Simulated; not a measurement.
# Sn: zone-centre modes as displacements

Sn (space group Cmcm, No. 63). The arrows show how the atoms move in three of the vibrations at the zone centre; half a period later all arrows turn round. Modes computed with PBEsol by linear response, at the computed lattice constants.

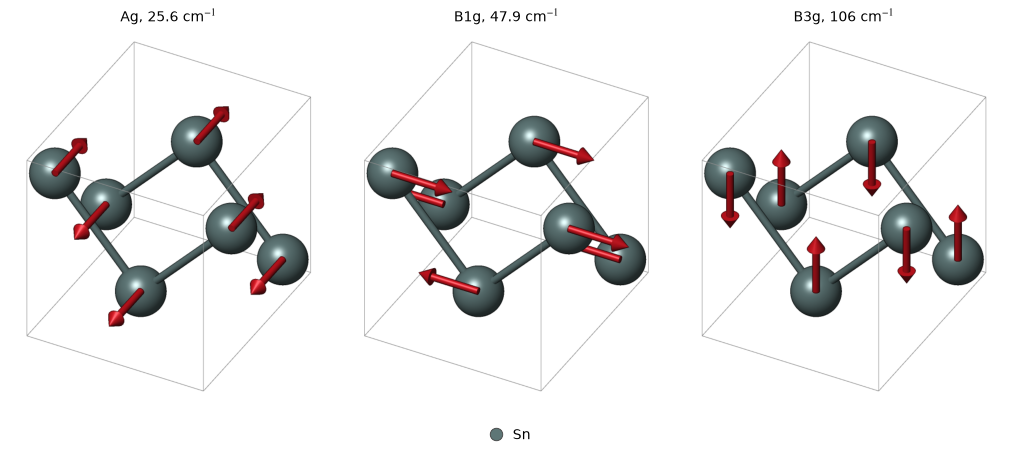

- The Ag mode at 25.6 cm⁻¹.
- The B1g mode at 47.9 cm⁻¹.
- The B3g mode at 106 cm⁻¹.

This is not the usual form of Sn, which has the space group I4₁/amd.

The run (DFPT phonons, PBEsol, Sn, 2 atoms, k-mesh 12×12×8, cutoff 420 eV) took 17 s on 4 threads of Arm Neoverse V2, shared host.
